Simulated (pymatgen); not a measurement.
# X-ray and neutron powder patterns of Sr₃Co₂Cl₂O₅

Sr₃Co₂Cl₂O₅ (space group I4mm, No. 107), a = 3.868 Å and c = 24.634 Å (computed by DFT). The two patterns below are simulations from the same structure, for Cu Kα radiation (1.5418 Å) and neutrons of 2.52 Å (without magnetic scattering). The axis Q = 4π sin θ/λ doesn’t depend on the wavelength, so lines of the same planes stand at the same place.

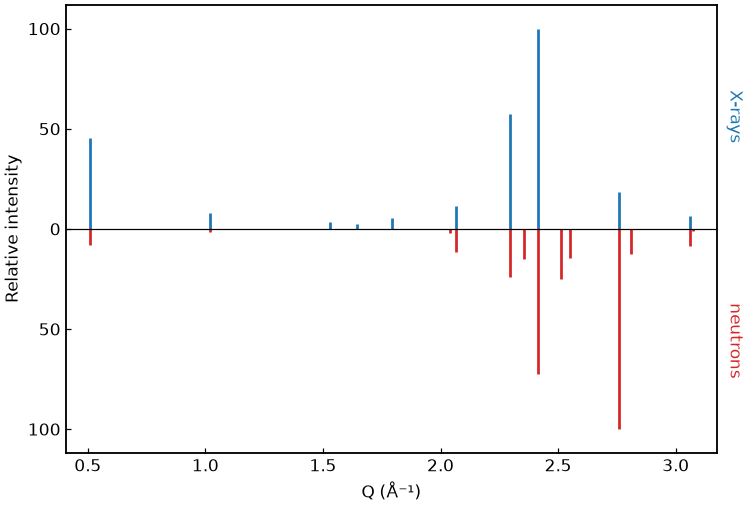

In the range that both cover, (107) (d = 2.603 Å) is the strongest line with X-rays and (116) (d = 2.276 Å) with neutrons. (116) goes from 18 % with X-rays to 100 % with neutrons. (002) goes from 45 % with X-rays to 8 % with neutrons. X-rays scatter from electrons, so Sr with 38 of them outweighs O with 8, and the atoms' scattering falls off towards high Q. Neutrons scatter from nuclei, without such a fall-off, and with scattering lengths that have nothing to do with the number of electrons: 7.0 fm for Sr, 2.5 fm for Co, 9.6 fm for Cl and 5.8 fm for O. The X-ray pattern was computed with B factors of 1.4 to 1.8 Å², the neutron pattern with the atoms at rest. Both patterns are scaled to their strongest line in the range shown, and some weak lines are left out. The structure is taken as given: this run doesn't tell whether it is the form that the compound takes at room conditions.

Wall times of the underlying runs (pymatgen, Sr3Co2Cl2O5), all on 1 thread of Arm Neoverse V2, shared host:

| run | wall time |
| --- | --- |
| X-ray powder pattern | 1.2 s |
| neutron powder pattern | 1.2 s |
